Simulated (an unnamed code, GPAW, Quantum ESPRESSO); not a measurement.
# Monolayer MgCl2: surface electronic structure

Wanted: the bands by layer, the work function or ionisation potential, and valence spectra of monolayer MgCl2.

Method: DFT, LDA, plane-wave PAW, default files, scalar-relativistic, in the first sound run; inputs show where later runs differ, in the unnamed code, Quantum ESPRESSO 7.5 and GPAW 26.7.0.

## Step 1: Set-up

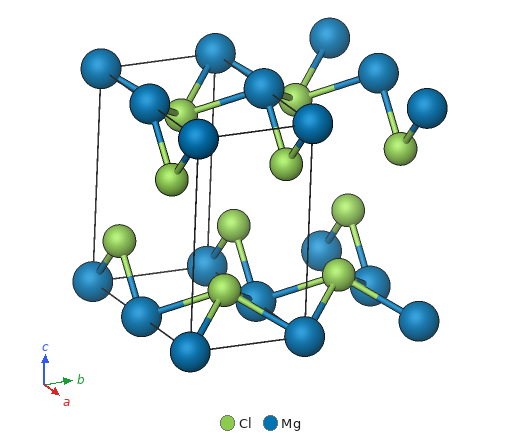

Start, viewed slightly off an axis; chlorine green, magnesium blue. 1×2×1 cells are drawn. Some periodic images of atoms are drawn too.

## Step 2: The crystal that the slab is cut from

The crystal itself, as given and without relaxation, is the reference for what the surface changes.

File input.yaml:

```yaml
crystal:
  lattice:
    - [6.320725, 0.0, 0.0]
    - [0.0, 3.669437, 0.0]
    - [0.0, 0.0, 6.509921]
  atoms:
    - { symbol: Cl, position: [0.75, 0.5, 0.171598] }
    - { symbol: Cl, position: [0.75, 0.0, 0.727027] }
    - { symbol: Cl, position: [0.25, 0.5, 0.828402] }
    - { symbol: Cl, position: [0.25, 0.0, 0.272973] }
    - { symbol: Mg, position: [0.5, 0.0, 0.0] }
    - { symbol: Mg, position: [0.0, 0.0, 0.0] }
kpoints:
  mp_grid: { grid: [4, 8, 4] }
scf:
  occupations: { method: fermi_dirac, width: 0.02 }
  n_extra_bands: 12
hamiltonian:
  xc: lda
  pseudopotentials: { kind: paw }
output:
  forces: true
  stress: true
  efg: { contact_densities: true }
  dos:
    projected: true
    de: 0.05
    e_range: [-30, 12]
    nscf_kmesh: { grid: [6, 12, 6] }
```

Run with:

```
$ dft run input.yaml --threads 4 --pin off --max-ram 12288MiB --backend cpu --events-out ev --progress --plain --runs-dir out
```

Numbers of over 12 decimals in the logs are rounded to 6 here.

Output:

```text
scf.n_extra_bands = 12 over 24 filled bands (N_el = 48.0): the run solves 36 bands
Engine: dft, x86_64-unknown-linux-gnu
Pseudopotentials: kind: paw
Pseudopotential: Cl, paw, valence charge 7, recommended cutoff 420 eV (normal), Cl.paw
Pseudopotential: Mg, paw, valence charge 10, recommended cutoff 420 eV (normal), Mg.paw
Functional definition: SPW92
  exchange = slater_x
  correlation = pw_c
Crystal: 6 atoms, lattice volume = 150.988 Å³
Basis set: ecut = 420 eV, 2945 PW (Γ)
Bands: 36, of which v1, the nominal top of the filled ones, is band 24 counted from 1 (23 counted from 0)
Symmetry: 8 space group operations
Space group: Pmma (ITA 51), of the structure as read, at distance tolerance 5.3e-5 Å
k-points: 45 of 128
Non-local potential: Cl, projectors of the file, l = 0: 2, l = 1: 2, l = 2: 2
Non-local potential: Mg, projectors of the file, l = 0: 3, l = 1: 2, l = 2: 1
PAW form: soft (Blöchl's): semilocal exchange-correlation on the pseudo side does not see the compensation charge
PAW frozen core: Cl, regenerated for the run's functional, and the local potential with it (the file was generated under x = pbe(κ = 0.804, μ = 0.219515), c = pbe(β = 0.066725))
PAW frozen core: Mg, regenerated for the run's functional, and the local potential with it (the file was generated under x = pbe(κ = 0.804, μ = 0.219515), c = pbe(β = 0.066725))
PAW one-centre angular grid: Cl, 110 points (default); XC on 64 Gauss nodes
PAW one-centre angular grid: Mg, 110 points (default); XC on 64 Gauss nodes
Initial density: superposition of atomic densities (neutral atoms: chi_scale 0, normalization atom), corrected by the library's trained network
Initial wavefunctions: pseudopotential atomic-orbital guess
Functional: x = slater, c = lda
SCF iter   1: F=—  HF=-7989.776968 eV  |F-HF|=—  |Δ(HF+E_count)|=         —  Δρ=6.47e-3  dr2=5.29e-2  ethr=1.77e-3  ⟨swp⟩=6.8  Hψ=7944  notcnv=0  defer=22
preconditioner: auto → Resta (q_TF=auto, 2.254 Å⁻¹)  ε∞=2.7  [insulator: Δε(μ)=3.834 eV  Ē_g=12.994 eV  σ=0.020 eV  W_gap=1.00  n_scr=38 (ndim 8)  ℏωp=17.1 eV  f_vac=0.149  D(μ)=0.00/eV (n_scr^D=0)  ε∞_Penn≈2.7]
SCF iter   2: F=—  HF=-7989.757054 eV  |F-HF|=—  |Δ(HF+E_count)|=   1.99e-2  Δρ=3.03e-3  dr2=1.07e-2  ethr=1.10e-4  ⟨swp⟩=2.9  Hψ=3282  notcnv=0  defer=273
SCF iter   3: F=—  HF=-7989.753634 eV  |F-HF|=—  |Δ(HF+E_count)|=   3.42e-3  Δρ=5.85e-4  dr2=4.30e-4  ethr=2.22e-5  ⟨swp⟩=2.4  Hψ=2309  notcnv=0  defer=278
SCF iter   4: F=—  HF=-7989.753595 eV  |F-HF|=—  |Δ(HF+E_count)|=   3.96e-5  Δρ=1.13e-4  dr2=2.87e-5  ethr=8.96e-7  ⟨swp⟩=2.1  Hψ=1801  notcnv=0  defer=278
SCF iter   5: F=—  HF=-7989.753602 eV  |F-HF|=—  |Δ(HF+E_count)|=   7.22e-6  Δρ=3.59e-5  dr2=2.43e-6  ethr=5.98e-8  ⟨swp⟩=2.0  Hψ=1892  notcnv=0  defer=278
SCF iter   6: F=—  HF=-7989.753604 eV  |F-HF|=—  |Δ(HF+E_count)|=   2.39e-6  Δρ=7.04e-6  dr2=1.87e-7  ethr=5.07e-9  ⟨swp⟩=2.2  Hψ=1759  notcnv=0  defer=278
SCF iter   7: F=-7989.753604 eV  HF=-7989.753604 eV  |F-HF|=5.72e-10  |Δ(HF+E_count)|=   1.10e-7  Δρ=1.62e-6  dr2=6.13e-9  ethr=2.08e-10  ⟨swp⟩=9.9  Hψ=7113  notcnv=0
SCF 1 converged in 7 iterations: F = -7989.753604 eV  dr2 = 6.13e-9
  greatest PAW one-centre occupation: 1.000 electrons in one spin orbital (limit 2), on the Mg atom at site 5 (counted from 0), in its partial waves of l = 0
NSCF: frozen V_eff on 112 k-points
SCF converged after 7 iterations
Free energy (F): -7989.753604 eV
Harris-Foulkes:  -7989.753604 eV  (|F-HF|=5.72e-10)
Internal energy: -7989.753604 eV  (E = F + TS)
E sigma→0 (E₀):  -7989.753604 eV
Fermi energy:    3.285263 eV
--- Per-component energies (eV) ---
  E_band       = -879.344948
  E_kinetic    = 796.368637
  E_local      = -5271.198025  (includes V_loc(G=0)·N_el)
  E_nonlocal   = 312.782086
  E_hartree    = 1947.211316
  E_xc         = -480.854804
  E_vxc        = -560.186097  (∫ρ·V_xc dr)
  E_paw        = -3044.115912  (= ΣΔE_a)
  E_vpaw       = -51.536848  (= ΣTr[D̂ρ^β])
  E_aug_tail   = 0.000392  (compensation charges beyond the density's cutoff)
  E_ewald      = -2251.010220
  E_core_change = 1.062926  (= ΣΔE_core)
  E_smearing   = -0.000000  (= −TS)
  E_closure    = -0.000000  (closes the sum)
  Σ components = -7989.753604   (vs F -7989.753604, Δ=0.00e0)
--- Forces (eV/Å), atoms counted from 1 ---
  atom   1  Cl     0.00000000     0.00000000    -0.24257755
  atom   2  Cl     0.00000000     0.00000000     0.36558241
  atom   3  Cl     0.00000000     0.00000000     0.24257755
  atom   4  Cl     0.00000000     0.00000000    -0.36558241
  atom   5  Mg    -0.00000000     0.00000000     0.00000000
  atom   6  Mg    -0.00000000     0.00000000    -0.00000000
  max |Σ_I F_I| component: 5.05e-29 eV/Å
--- Stress (GPa, compression-positive) ---
       -3.333329       0.000000       0.000000
        0.000000      -3.116987       0.000000
        0.000000       0.000000      -2.787416
  P = ⅓ Tr σ = -3.0792 GPa (-30.792 kbar)
--- PAW observables at the nuclei: V_zz in 10²¹ V/m², potentials from the cell's mean, atoms counted from 1 ---
  atom   1  Cl V_zz =    -7.370246   η = 0.3626   by run symmetry: allowed
            electrostatic potential = -1771.690703 V   contact ρ = 23905.471845 e/Å³
  atom   2  Cl V_zz =    -9.149214   η = 0.1012   by run symmetry: allowed
            electrostatic potential = -1772.608099 V   contact ρ = 23905.333467 e/Å³
  atom   3  Cl V_zz =    -7.370246   η = 0.3626   by run symmetry: allowed
            electrostatic potential = -1771.690703 V   contact ρ = 23905.471845 e/Å³
  atom   4  Cl V_zz =    -9.149214   η = 0.1012   by run symmetry: allowed
            electrostatic potential = -1772.608099 V   contact ρ = 23905.333467 e/Å³
  atom   5  Mg V_zz =    -2.788529   η = 0.0420   by run symmetry: allowed
            electrostatic potential = -1095.635142 V   contact ρ = 7713.620897 e/Å³
  atom   6  Mg V_zz =    -2.788529   η = 0.0420   by run symmetry: allowed
            electrostatic potential = -1095.635142 V   contact ρ = 7713.620897 e/Å³
--- Band table (eV; the first three rows and the last of 45) ---
  k-point 0: bands = [... 20 lower, 0.5165, 0.6014, 1.1451, 1.3118, 5.2331, 6.6266, 7.2933, 7.9179, ... 8 higher]
  k-point 1: bands = [... 20 lower, 0.3061, 0.3485, 1.1229, 1.3054, 5.5704, 6.7337, 7.5499, 8.0088, ... 8 higher]
  k-point 2: bands = [... 20 lower, 0.2270, 0.3298, 1.1014, 1.2982, 5.9393, 6.8010, 7.8836, 8.1313, ... 8 higher]
  k-point 44: bands = [... 20 lower, 0.0890, 0.0890, 0.5622, 0.5622, 6.6210, 6.6210, 7.6469, 7.6469, ... 8 higher]
```

Run time: 4.9 s. Hardware: 4 threads of Intel Xeon 6975P-C (Granite Rapids), shared host; peak memory 0.63 GiB; 18 s of CPU time.

Numbers from this step:

```
free energy                                    : -7989.7536 eV
Fermi energy                                   : 3.285 eV
symmetry operations                            : 8
pressure                                       : -3.079 GPa
gap on the k-mesh                              : 3.921 eV
zero of energy                                 : valence-band maximum
share of occupied states in no projected shell : 0.011 of the occupied states in the window
```

Maxima picked by a test of local sharpness, so broad peaks and shoulders can be missing; peaks within 0.45 eV of a curve's cut are left out. Valence peaks, by row:

| photon energy (eV) | binding energy (eV) | height (% of the maximum within 13 eV) | main shell | its share (%) |
| --- | --- | --- | --- | --- |
| 21.2 | 3.571 | 37.96 | Cl 3p | 99.23 |
| 21.2 | 3.021 | 44.65 | Cl 3p | 99.86 |
| 21.2 | 2.671 | 54.9 | Cl 3p | 99.92 |
| 21.2 | 2.071 | 62.28 | Cl 3p | 99.94 |
| 21.2 | 1.221 | 100 | Cl 3p | 99.95 |
| 21.2 | 0.2712 | 37.39 | Cl 3p | 99.98 |
| 60 | 13.77 | 54.78 | Cl 3s | 98.57 |
| 60 | 12.97 | 100 | Cl 3s | 98.59 |
| 60 | 3.521 | 31.81 | Cl 3p | 91.83 |
| 60 | 3.021 | 35.26 | Cl 3p | 98.24 |
| 60 | 2.671 | 43.18 | Cl 3p | 98.7 |
| 60 | 2.071 | 48.69 | Cl 3p | 99.31 |
| 60 | 1.221 | 78.09 | Cl 3p | 99.44 |
| 60 | 0.2712 | 29.12 | Cl 3p | 99.72 |
| 400 | 13.77 | 54.78 | Cl 3s | 98.98 |
| 400 | 12.97 | 100 | Cl 3s | 99 |
| 400 | 3.521 | 25.34 | Cl 3p | 91.82 |
| 400 | 3.021 | 28.02 | Cl 3p | 98.47 |
| 400 | 2.671 | 34.34 | Cl 3p | 98.86 |
| 400 | 2.071 | 38.71 | Cl 3p | 99.5 |
| 400 | 1.221 | 62.12 | Cl 3p | 99.57 |
| 400 | 0.2712 | 23.18 | Cl 3p | 99.81 |
| 1487 | 13.77 | 54.78 | Cl 3s | 99.38 |
| 1487 | 12.97 | 100 | Cl 3s | 99.4 |
| 1487 | 3.521 | 11.59 | Cl 3p | 83.78 |
| 1487 | 3.021 | 11.89 | Cl 3p | 96.85 |
| 1487 | 2.671 | 14.51 | Cl 3p | 97.6 |
| 1487 | 2.071 | 16.22 | Cl 3p | 99.06 |
| 1487 | 1.221 | 26.03 | Cl 3p | 99.16 |
| 8048 | 13.77 | 54.78 | Cl 3s | 99.66 |
| 8048 | 12.97 | 100 | Cl 3s | 99.67 |
| 8048 | 3.471 | 4.086 | Cl 3p | 56.9 |
| 8048 | 2.071 | 4.066 | Cl 3p | 96.79 |
| 8048 | 1.271 | 6.518 | Cl 3p | 96.66 |

Recipe: projected DOS times atomic cross section and asymmetry factor (unpolarised light, 45° from the beam), occupied states only, Fermi edge at 20 K, a Lorentzian width of 0.1 eV growing by 0 eV per eV of binding energy, and a resolution of 0.1 eV. Curves are cut 10 eV under the photon energy, above any shell that the free atom's threshold puts out of reach, or at the lower edge of the window: 11.2 eV at 21.2 eV, 15.7 eV at 60 eV, 15.7 eV at 400 eV, 15.7 eV at 1486.7 eV and 15.7 eV at 8047.8 eV. Matrix elements of the solid and inelastic losses aren't modelled, nor non-dipole terms, which matter above 3 keV.

How the area divides among the shells (%):

| shell | 21.2 eV | 60 eV | 400 eV | 1486.7 eV | 8047.8 eV |
| --- | --- | --- | --- | --- | --- |
| Cl 3s | 0.0 | 24.2 | 28.7 | 49.0 | 79.2 |
| Cl 3p | 99.8 | 74.7 | 70.5 | 50.0 | 19.7 |

At this lattice the functional leaves a pressure of -3.1 GPa, which narrows the bands against the functional's own equilibrium.

[end of part 1 of 8]

[Logs are printed without paths, hosts, clocks, repeated set-up lines and the standing remarks that a program may print on its own settings, such as how far it seeks lower states.]

[Hosts, paths, dates, database ids (printed as entryN), source tags and the programs' standing remarks are cut or masked in the printed files.]

[Maps of the electrostatic potential energy from the unnamed code leave out the sawtooth potential of an applied field or a dipole correction, so their vacuum need not be flat; work functions include it.]
